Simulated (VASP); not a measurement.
# P on the B site in a supercell of LaB6, part 3 of 4

Wanted: what P on the B site costs in LaB6 and how the lattice relaxes round it. The start is a cell from a database of measured crystal structures.

VASP 6.6.1, plane waves and PAW; the level of theory is named at each step.

So far. Step 4 (Reference P): The run ended after 2 ionic steps, 0.000 eV below its first step, once forces and stress met EDIFFG = -0.02. Step 4 (Reference P): Energy at zero smearing: -35.91496 eV.

### Step 5. Reference B

This step: r2SCAN; plane waves and PAW (B) (VASP 6.6.1).

System of this step: B. The structure is trigonal, space group R-3m (No. 166). Conventional cell: a = 4.898 Å, b = 4.898 Å, c = 12.524 Å, α = 90.00°, β = 90.00°, γ = 120.00°. B has 6 B at 1.67 to 1.80 Å nearest. B has 5 B at 1.77 to 1.80 Å nearest.

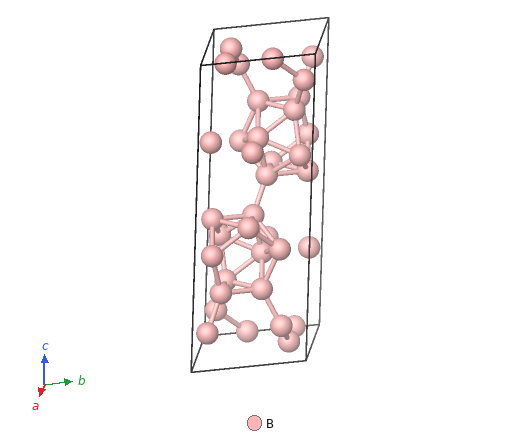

The cell of this step (boron pink). Bonds to atoms that aren't drawn are left out.

The reference for B is its crystal, relaxed at the cutoff of the large cell.

INCAR reads:

```
SYSTEM = B
PREC = Normal
ENCUT = 320
EDIFF = 1E-05
NELM = 120
ISMEAR = 0
SIGMA = 0.1
LREAL = Auto
ALGO = Normal
METAGGA = R2SCAN
LASPH = .TRUE.
NBANDS = 30
LORBIT = 11
LWAVE = .FALSE.
LCHARG = .FALSE.
KPAR = 4
IBRION = 2
NSW = 25
ISIF = 3
EDIFFG = -0.02
POTIM = 0.4
```

POSCAR reads:

```
B
1.0
    2.4491963929      1.4140441968      4.1747204365
   -2.4491963929      1.4140441968      4.1747204365
    0.0000000000     -2.8280883935      4.1747204365
B
12
Direct
    0.0099700400      0.6542851200      0.0099700400
    0.0099700400      0.0099700400      0.6542851200
    0.6542851200      0.0099700400      0.0099700400
    0.3457148800      0.9900299600      0.9900299600
    0.9900299600      0.3457148800      0.9900299600
    0.9900299600      0.9900299600      0.3457148800
    0.2205655700      0.6316348300      0.2205655700
    0.2205655700      0.2205655700      0.6316348300
    0.6316348300      0.2205655700      0.2205655700
    0.3683651700      0.7794344300      0.7794344300
    0.7794344300      0.3683651700      0.7794344300
    0.7794344300      0.7794344300      0.3683651700
```

KPOINTS reads:

```
Automatic mesh
0
Gamma
7 7 7
0 0 0
```

The projector-augmented-wave data sets are B (PBE family, release 64).

Launch:

```console
> mpirun -np 4 vasp_std
```

What it wrote:

```text
[banner, memory and clock lines left out]
running    4 mpi-ranks, on    1 nodes
 distrk:  each k-point on    1 cores,    4 groups
 distr:  one band on    1 cores,    1 groups

 POSCAR found type information on POSCAR B
 POSCAR found :  1 types and      12 ions
 [... a notice as in an earlier step ...]

 LDA part: xc-table for (None), standard interpolation
 POSCAR, INCAR and KPOINTS ok, starting setup
 FFT: planning ... GRIDC
 FFT: planning ... GRID_SOFT
 FFT: planning ... GRID
 WAVECAR not read
 entering main loop
       N       E                     dE             d eps       ncg     rms          rms(c)
DAV:   1     0.219065891758E+02    0.21907E+02   -0.12685E+04  2640   0.771E+02
DAV:   2    -0.937075756980E+02   -0.11561E+03   -0.11057E+03  3360   0.169E+02
DAV:   3    -0.975123971335E+02   -0.38048E+01   -0.37808E+01  3480   0.287E+01
DAV:   4    -0.975358672426E+02   -0.23470E-01   -0.23455E-01  3460   0.238E+00
DAV:   5    -0.975361004192E+02   -0.23318E-03   -0.23315E-03  3448   0.229E-01    0.118E+01
DAV:   6    -0.884245176865E+02    0.91116E+01   -0.42179E+00  3032   0.113E+01    0.686E+00
DAV:   7    -0.880758267875E+02    0.34869E+00   -0.19172E+00  3280   0.693E+00    0.221E+00
DAV:   8    -0.880590634831E+02    0.16763E-01   -0.24142E-01  3176   0.266E+00    0.326E-01
DAV:   9    -0.880594189642E+02   -0.35548E-03   -0.12555E-02  3316   0.616E-01    0.139E-01
DAV:  10    -0.880598387731E+02   -0.41981E-03   -0.14163E-03  3176   0.200E-01    0.413E-02
DAV:  11    -0.880598598931E+02   -0.21120E-04   -0.99809E-05  3416   0.582E-02    0.184E-02
DAV:  12    -0.880598644207E+02   -0.45276E-05   -0.22320E-05  2696   0.274E-02
   1 F= -.88059864E+02 E0= -.88059864E+02  d E =-.880599E+02
 curvature:   0.00 expect dE= 0.000E+00 dE for cont linesearch  0.000E+00
 trial: gam= 0.00000 g(F)=  0.898E-04 g(S)=  0.715E-02 ort = 0.000E+00 (trialstep = 0.100E+01)
 search vector abs. value=  0.724E-02
 bond charge predicted
       N       E                     dE             d eps       ncg     rms          rms(c)
DAV:   1    -0.880620148389E+02   -0.21549E-02   -0.47689E-02  3018   0.145E+00    0.127E-01
DAV:   2    -0.880624962000E+02   -0.48136E-03   -0.14964E-03  3304   0.215E-01    0.792E-02
DAV:   3    -0.880624310662E+02    0.65134E-04   -0.28943E-04  3176   0.902E-02    0.196E-02
DAV:   4    -0.880624336226E+02   -0.25563E-05   -0.33733E-05  2774   0.315E-02
   2 F= -.88062434E+02 E0= -.88062434E+02  d E =-.256920E-02
[...]
3 F= -.88062685E+02 E0= -.88062685E+02  d E =-.282011E-02
 curvature:  -0.38 expect dE=-0.196E-03 dE for cont linesearch -0.605E-08
 trial: gam= 0.06911 g(F)=  0.508E-03 g(S)=  0.269E-05 ort = 0.107E-04 (trialstep = 0.954E+00)
 search vector abs. value=  0.547E-03
 bond charge predicted
       N       E                     dE             d eps       ncg     rms          rms(c)
DAV:   1    -0.880628913048E+02   -0.19685E-03   -0.17809E-02  2766   0.689E-01    0.344E-02
DAV:   2    -0.880629008084E+02   -0.95036E-05   -0.45711E-04  3256   0.114E-01    0.181E-02
DAV:   3    -0.880628941823E+02    0.66260E-05   -0.29207E-05  3228   0.298E-02
   4 F= -.88062894E+02 E0= -.88062894E+02  d E =-.209652E-03
 trial-energy change:   -0.000210  1 .order   -0.000215   -0.000488    0.000058
 step:   0.8531(harm=  0.8531)  dis= 0.00147  next Energy=   -88.062903 (dE=-0.218E-03)
 reached required accuracy - stopping structural energy minimisation
```

The job ended after 27 s (4 MPI ranks of Intel Xeon 6975P-C (Granite Rapids), shared host; peak memory 0.62 GiB).

OUTCAR, selected parts (step 5):

```text
   k-points           NKPTS =     44   k-points in BZ     NKDIM =     44   number of bands    NBANDS=     30

   ENCUT  =  320.0 eV  23.52 Ry    4.85 a.u.   7.35  7.35  7.35*2*pi/ulx,y,z

   NELECT =      36.0000    total number of electrons

 E-fermi :   6.3899

 k-point     1 :       0.0000    0.0000    0.0000
  band No.  band energies     occupation
    ...
     14       1.3093      2.00000
     15       4.5591      2.00000
     16       5.0524      2.00000
     17       5.0524      2.00000
     18       5.6118      2.00000
     19       7.6176      0.00000
     20      10.9019      0.00000
     21      10.9019      0.00000
     22      11.0948      0.00000
     23      11.0948      0.00000
    ...

  Total       -0.0438880     -0.0438880      0.0452526      0.0000000      0.0000000      0.0000000
  in kB       -0.8160431     -0.8160431      0.8414163      0.0000000      0.0000000      0.0000000
  external PRESSURE =      -0.2635567 kB  Pullay stress =       0.0000000 kB

 POSITION                                       TOTAL-FORCE (eV/Angst)
 -----------------------------------------------------------------------------------
     -1.57490      0.90927      2.80608         0.002119     -0.001223      0.009124
      0.00000     -1.81854      2.80608        -0.000000      0.002447      0.009124
      1.57490      0.90927      2.80608        -0.002119     -0.001223      0.009124
     -1.57490     -0.90927      9.68236         0.002119      0.001223     -0.009124
      1.57490     -0.90927      9.68236        -0.002119      0.001223     -0.009124
      0.00000      1.81854      9.68236        -0.000000     -0.002447     -0.009124
     -1.00322      0.57921      4.46635        -0.005146      0.002971      0.001548
      0.00000     -1.15841      4.46635        -0.000000     -0.005942      0.001548
      1.00322      0.57921      4.46635         0.005146      0.002971      0.001548
     -1.00322     -0.57921      8.02210        -0.005146     -0.002971     -0.001548
      1.00322     -0.57921      8.02210         0.005146     -0.002971     -0.001548
      0.00000      1.15841      8.02210        -0.000000      0.005942     -0.001548
 -----------------------------------------------------------------------------------
    total drift:                                0.000000      0.000000     -0.000000

  FREE ENERGIE OF THE ION-ELECTRON SYSTEM (eV)
  ---------------------------------------------------
  free  energy   TOTEN  =       -88.0628941823 eV

  energy  without entropy=      -88.0628941823  energy(sigma->0) =      -88.06289418

[... 1 part as in an earlier step ...]

[... 15 further parts left out ...]
```

CONTCAR:

```
B
   1.00000000000000
     2.4444578231952456    1.4113083823050667    4.1628157068566454
    -2.4444578231952456    1.4113083823050667    4.1628157068566454
     0.0000000000000000   -2.8226167645106122    4.1628157068567413
  B
    12
Direct
     0.0099366167110494    0.6542101251857774    0.0099366167110494
     0.0099366167110494    0.0099366167110494    0.6542101251857774
     0.6542101251857774    0.0099366167110494    0.0099366167110494
     0.3457898748142226    0.9900633832889505    0.9900633832889506
     0.9900633832889505    0.3457898748142226    0.9900633832889506
     0.9900633832889505    0.9900633832889505    0.3457898748142226
     0.2208368603547242    0.6312412591414952    0.2208368603547242
     0.2208368603547242    0.2208368603547242    0.6312412591414952
     0.6312412591414952    0.2208368603547242    0.2208368603547242
     0.3687587408585047    0.7791631396452758    0.7791631396452758
     0.7791631396452758    0.3687587408585047    0.7791631396452758
     0.7791631396452758    0.7791631396452758    0.3687587408585047
```

The run keeps the 12 symmetry operations of its start, so it cannot find a distortion of lower symmetry.

Step by step:

```
step  energy less that of the first step (eV)  largest force (eV/Å)  pressure (GPa)  volume (Å³)
   1                                   0.0000                0.0179           -1.57        86.75
   2                                  -0.0026                0.0588            0.50        86.04
   3                                  -0.0028                0.0468            0.02        86.20
   4                                  -0.0030                0.0094           -0.03        86.17
```

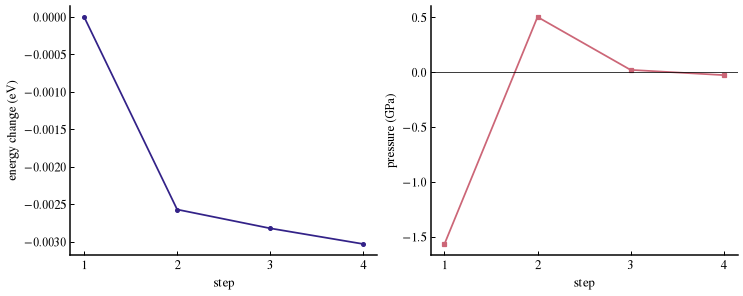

Energy and pressure along the relaxation.

```
conventional cell, symmetrised  before   after  change
                         a (Å)   4.898   4.889  -0.2 %
                         b (Å)   4.898   4.889  -0.2 %
                         c (Å)  12.524  12.488  -0.3 %
              volume (Å³/atom)    7.23    7.18  -0.7 %
```

Final coordinates:

```xyz
12
Lattice="2.4445 1.4113 4.1628 -2.4445 1.4113 4.1628 0.0000 -2.8226 4.1628" Properties=species:S:1:pos:R:3 pbc="T T T"
B    -1.5749    0.9093    2.8061
B     0.0000   -1.8185    2.8061
B     1.5749    0.9093    2.8061
B    -1.5749   -0.9093    9.6824
B     1.5749   -0.9093    9.6824
B     0.0000    1.8185    9.6824
B    -1.0032    0.5792    4.4663
B     0.0000   -1.1584    4.4663
B     1.0032    0.5792    4.4663
B    -1.0032   -0.5792    8.0221
B     1.0032   -0.5792    8.0221
B     0.0000    1.1584    8.0221
```

Numbers from this step:

| Item | Value |
| --- | --- |
| electronic cycles | 22 |
| electrons | 36 |
| free energy (TOTEN) | -88.0629 eV |
| Fermi energy | 6.390 eV |
| gap on the k-mesh | 1.607 eV |
| least direct gap on the k-mesh | 1.991 eV |

The run ended after 4 ionic steps, 0.003 eV below its first step, once forces and stress met EDIFFG = -0.02.

Energy at zero smearing: -88.06289 eV.

### Step 6. Reference La

This step: r2SCAN; plane waves and PAW (La) (VASP 6.6.1).

System of this step: La. The structure is hexagonal, space group P6_3/mmc (No. 194). Conventional cell: a = 3.750 Å, b = 3.750 Å, c = 6.071 Å, α = 90.00°, β = 90.00°, γ = 120.00°. Nearest to La lie 12 La at 3.73 to 3.75 Å.

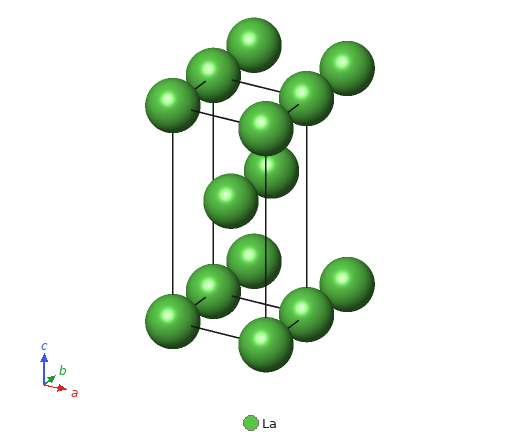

The cell of this step (lanthanum green). 1×2×1 cells are drawn. Some periodic images of atoms are drawn too.

La is not exchanged here; its energy serves the host's formation enthalpy.

INCAR: that of step 5 with these lines changed.

```diff
@@ -1,2 +1,2 @@
-SYSTEM = B
+SYSTEM = La
 PREC = Normal
@@ -5,3 +5,3 @@
 NELM = 120
-ISMEAR = 0
+ISMEAR = 1
 SIGMA = 0.1
@@ -11,3 +11,3 @@
 LASPH = .TRUE.
-NBANDS = 30
+NBANDS = 17
 LORBIT = 11
```

POSCAR reads:

```
La
1.0
    3.7500000000      0.0000000000      0.0000000000
   -1.8750000000      3.2475952642      0.0000000000
    0.0000000000      0.0000000000      6.0712500000
La
2
Direct
    0.0000000000      0.0000000000      0.0000000000
    0.3333333333      0.6666666667      0.5000000000
```

KPOINTS reads:

```
Automatic mesh
0
Gamma
8 8 5
0 0 0
```

Potentials, in the order of the species: La (PBE family, release 64).

Launch:

```console
> mpirun -np 4 vasp_std
```

What it wrote:

```text
[banner, memory and clock lines left out]
running    4 mpi-ranks, on    1 nodes
 distrk:  each k-point on    1 cores,    4 groups
 distr:  one band on    1 cores,    1 groups

 POSCAR found type information on POSCAR La
 POSCAR found :  1 types and       2 ions
 [... a notice as in an earlier step ...]

 [... a notice as in an earlier step ...]

 LDA part: xc-table for (None), standard interpolation
 POSCAR, INCAR and KPOINTS ok, starting setup
 FFT: planning ... GRIDC
 FFT: planning ... GRID_SOFT
 FFT: planning ... GRID
 WAVECAR not read
 entering main loop
       N       E                     dE             d eps       ncg     rms          rms(c)
DAV:   1     0.168758287910E+03    0.16876E+03   -0.58968E+03  1020   0.122E+03
DAV:   2    -0.354483065373E+02   -0.20421E+03   -0.20200E+03  1492   0.317E+02
DAV:   3    -0.632897860416E+02   -0.27841E+02   -0.27281E+02  1764   0.131E+02
DAV:   4    -0.661883015187E+02   -0.28985E+01   -0.28854E+01  2040   0.354E+01
DAV:   5    -0.663970407908E+02   -0.20874E+00   -0.20800E+00  1656   0.939E+00    0.375E+00
DAV:   6    -0.593787870371E+02    0.70183E+01   -0.19222E+00  2014   0.838E+00    0.218E+00
DAV:   7    -0.593870866471E+02   -0.82996E-02   -0.14839E-01  1976   0.307E+00    0.932E-01
DAV:   8    -0.593891526545E+02   -0.20660E-02   -0.18914E-02  2024   0.109E+00    0.158E-01
DAV:   9    -0.593894142260E+02   -0.26157E-03   -0.14074E-03  1952   0.273E-01    0.654E-02
DAV:  10    -0.593895794925E+02   -0.16527E-03   -0.55589E-04  1960   0.150E-01    0.139E-02
DAV:  11    -0.593895806902E+02   -0.11977E-05   -0.40960E-05  1496   0.600E-02
   1 F= -.59389581E+02 E0= -.59389691E+02  d E =-.593896E+02
 curvature:   0.00 expect dE= 0.000E+00 dE for cont linesearch  0.000E+00
 trial: gam= 0.00000 g(F)=  0.832E-45 g(S)=  0.955E-02 ort = 0.000E+00 (trialstep = 0.100E+01)
 search vector abs. value=  0.955E-02
 bond charge predicted
       N       E                     dE             d eps       ncg     rms          rms(c)
DAV:   1    -0.594388785367E+02   -0.49299E-01   -0.19786E+00  1972   0.200E+01    0.107E+00
DAV:   2    -0.594039325479E+02    0.34946E-01   -0.14278E-01  1829   0.408E+00    0.503E-01
DAV:   3    -0.593961080348E+02    0.78245E-02   -0.50275E-02  1903   0.211E+00    0.954E-02
DAV:   4    -0.593964547027E+02   -0.34667E-03   -0.32878E-03  1944   0.415E-01    0.661E-02
DAV:   5    -0.593966560990E+02   -0.20140E-03   -0.73254E-04  1928   0.184E-01    0.461E-02
DAV:   6    -0.593966841271E+02   -0.28028E-04   -0.40620E-04  1896   0.151E-01    0.713E-03
DAV:   7    -0.593966838448E+02    0.28228E-06   -0.17682E-05  1384   0.466E-02
   2 F= -.59396684E+02 E0= -.59396967E+02  d E =-.710315E-02
[...]
3 F= -.59398833E+02 E0= -.59399315E+02  d E =-.925182E-02
[...]
4 F= -.59398887E+02 E0= -.59399338E+02  d E =-.930627E-02
[...]
5 F= -.59401047E+02 E0= -.59401575E+02  d E =-.215987E-02
[...]
6 F= -.59402266E+02 E0= -.59402810E+02  d E =-.337865E-02
[...]
7 F= -.59400908E+02 E0= -.59401613E+02  d E =-.202068E-02
 curvature:  14.21 expect dE= 0.177E-01 dE for cont linesearch  0.172E-01
 ZBRENT: bracketing found
 ZBRENT: interpolating
 opt :   2.9190  next Energy=   -59.402379 (dE=-0.349E-02)
 bond charge predicted
       N       E                     dE             d eps       ncg     rms          rms(c)
DAV:   1    -0.594217358714E+02   -0.20829E-01   -0.18692E+00  1770   0.292E+01    0.717E-01
DAV:   2    -0.594042209349E+02    0.17515E-01   -0.68060E-02  1695   0.284E+00    0.383E-01
DAV:   3    -0.594020213976E+02    0.21995E-02   -0.22464E-02  2014   0.201E+00    0.879E-02
DAV:   4    -0.594023500395E+02   -0.32864E-03   -0.81783E-04  1622   0.195E-01    0.652E-02
DAV:   5    -0.594024329926E+02   -0.82953E-04   -0.21470E-04  2021   0.172E-01    0.207E-02
DAV:   6    -0.594024280609E+02    0.49317E-05   -0.30308E-05  1308   0.480E-02
   8 F= -.59402428E+02 E0= -.59402976E+02  d E =-.354110E-02
 curvature:  -0.09 expect dE=-0.183E-05 dE for cont linesearch -0.779E-06
 trial: gam=-0.07537 g(F)=  0.216E-45 g(S)=  0.197E-04 ort = 0.148E-03 (trialstep = 0.153E+01)
 search vector abs. value=  0.123E-04
 reached required accuracy - stopping structural energy minimisation
```

The job ended after 39 s (4 MPI ranks; peak memory 0.55 GiB).

OUTCAR, selected parts (step 6):

```text
   k-points           NKPTS =     30   k-points in BZ     NKDIM =     30   number of bands    NBANDS=     17

   ENCUT  =  320.0 eV  23.52 Ry    4.85 a.u.   5.47  5.47  8.86*2*pi/ulx,y,z

   NELECT =      22.0000    total number of electrons

 E-fermi :   7.7456

 k-point     1 :       0.0000    0.0000    0.0000
  band No.  band energies     occupation
    ...
      6      -8.9660      2.00000
      7      -8.9659      2.00000
      8      -8.8662      2.00000
      9       4.3991      2.00000
     10       5.8793      2.00000
     11       9.0814     -0.00000
     12       9.0814     -0.00000
     13       9.1201     -0.00000
     14       9.5041     -0.00000
     15       9.5710     -0.00000
    ...

  Total       -0.0095044     -0.0095044     -0.0289463      0.0000000     -0.0000000      0.0000000
  in kB       -0.2000219     -0.2000219     -0.6091800      0.0000000     -0.0000000      0.0000000
  external PRESSURE =      -0.3364079 kB  Pullay stress =       0.0000000 kB

 POSITION                                       TOTAL-FORCE (eV/Angst)
 -----------------------------------------------------------------------------------
      0.00000      0.00000     -0.00000         0.000000      0.000000     -0.000000
     -0.00000      2.21856      2.97669        -0.000000     -0.000000      0.000000
 -----------------------------------------------------------------------------------
    total drift:                               -0.000001      0.000000     -0.000000

  FREE ENERGIE OF THE ION-ELECTRON SYSTEM (eV)
  ---------------------------------------------------
  free  energy   TOTEN  =       -59.4024280609 eV

  energy  without entropy=      -59.4040705604  energy(sigma->0) =      -59.40297556

[... 1 part as in an earlier step ...]

[... 15 further parts left out ...]
```

CONTCAR:

```
La
   1.00000000000000
     3.8426617760637338    0.0000000000000000   -0.0000000000000000
    -1.9213308880318669    3.3278427162316002   -0.0000000000000000
     0.0000000000000000   -0.0000000000000000    5.9533816987357300
  La
     2
Direct
     0.0000000000000000    0.0000000000000000    0.0000000000000000
     0.3333333332999970    0.6666666667000030    0.5000000000000000
```

The run keeps the 24 symmetry operations of its start, so it cannot find a distortion of lower symmetry.

Relaxation path:

```
step  energy less that of the first step (eV)  largest force (eV/Å)  pressure (GPa)  volume (Å³)
   1                                   0.0000                0.0000            0.71        73.94
   2                                  -0.0071                0.0000            0.22        75.35
   3                                  -0.0093                0.0000           -0.33        76.91
   4                                  -0.0093                0.0000           -0.22        76.67
   5                                  -0.0115                0.0000           -0.16        76.45
   6                                  -0.0127                0.0000           -0.07        76.22
   7                                  -0.0113                0.0000            0.11        75.75
   8                                  -0.0128                0.0000           -0.03        76.13
```

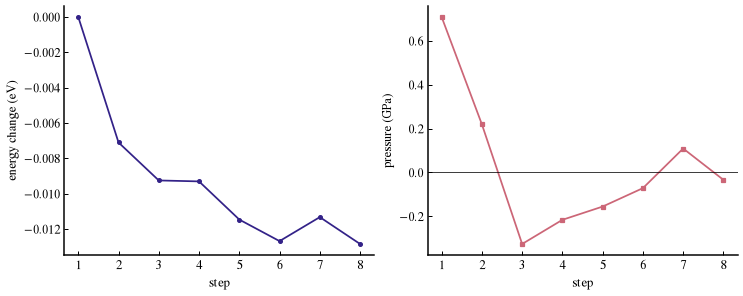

Energy and pressure along the relaxation.

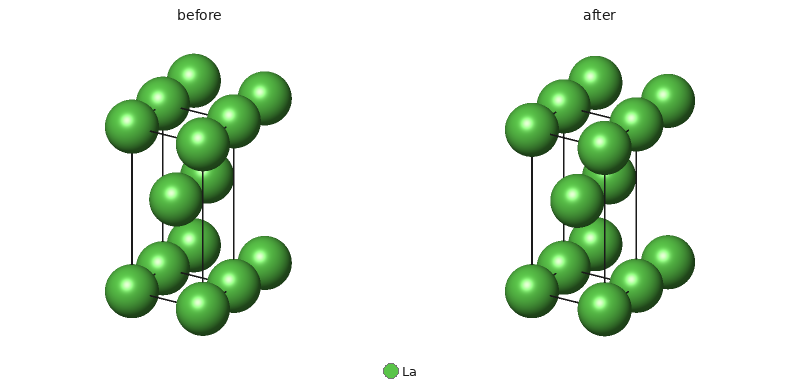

The structure before and after the relaxation, drawn at the same scale.

```
conventional cell, symmetrised  before  after  change
                         a (Å)   3.750  3.843  +2.5 %
                         b (Å)   3.750  3.843  +2.5 %
                         c (Å)   6.071  5.953  -1.9 %
              volume (Å³/atom)   36.97  38.07  +3.0 %
```

Final coordinates:

```xyz
2
Lattice="3.8427 0.0000 0.0000 -1.9213 3.3278 0.0000 0.0000 0.0000 5.9534" Properties=species:S:1:pos:R:3 pbc="T T T"
La    0.0000    0.0000    0.0000
La    0.0000    2.2186    2.9767
```

Numbers from this step:

- electronic cycles: 55
- electrons: 22
- free energy (TOTEN): -59.4024 eV
- energy at zero smearing: -59.4030 eV
- Fermi energy: 7.746 eV
- metallic: yes

The run ended after 8 ionic steps, 0.013 eV below its first step, once forces and stress met EDIFFG = -0.02.

Energy at zero smearing: -59.40298 eV.

(Part 3 of 4 ends here.)

[Lines on the potential files, build, host, timing and source positions are cut from VASP's logs without a mark.]

[Logs are printed without paths, hosts, clocks, repeated set-up lines and the standing remarks that a program may print on its own settings, such as how far it seeks lower states.]

[Hosts, paths, dates, database ids (printed as entryN), source tags and the programs' standing remarks are cut or masked in the printed files.]

[Runs that stopped without an error message from VASP are left out.]

[In band tables of VASP the shares of atoms and orbitals are scaled to a sum of 1 inside the atoms' spheres.]
